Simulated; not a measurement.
# Neighbours in BaTe, shell by shell

BaTe (space group Pm3̄m, No. 221), with a = 4.117 Å. This is the relaxed structure, by LDA.

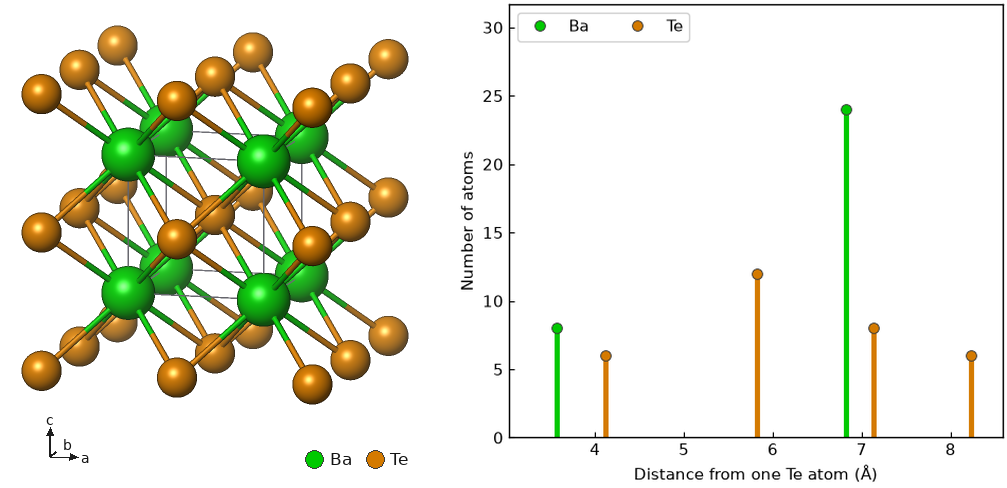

Counting outward from one Te, the atoms come in shells: 8 Ba at 3.57 Å, 6 Te at 4.12 Å, 12 Te at 5.82 Å and 24 Ba at 6.83 Å. These are the distances at which a pair distribution function of the crystal peaks. The nearest other Te atoms lie 4.12 Å away, 1.15 times as far as the first shell.

| distance (Å) | element | atoms |
| --- | --- | --- |
| 3.565 | Ba | 8 |
| 4.117 | Te | 6 |
| 5.822 | Te | 12 |
| 6.827 | Ba | 24 |
| 7.130 | Te | 8 |
| 8.233 | Te | 6 |

This is not the usual form of BaTe, which has the space group Fm3̄m.

Run time: 5.8 s on 2 threads of Arm Neoverse V1, shared host (cell relaxation, LDA, BaTe, 2 atoms, k-mesh 6×6×6, cutoff 420 eV).
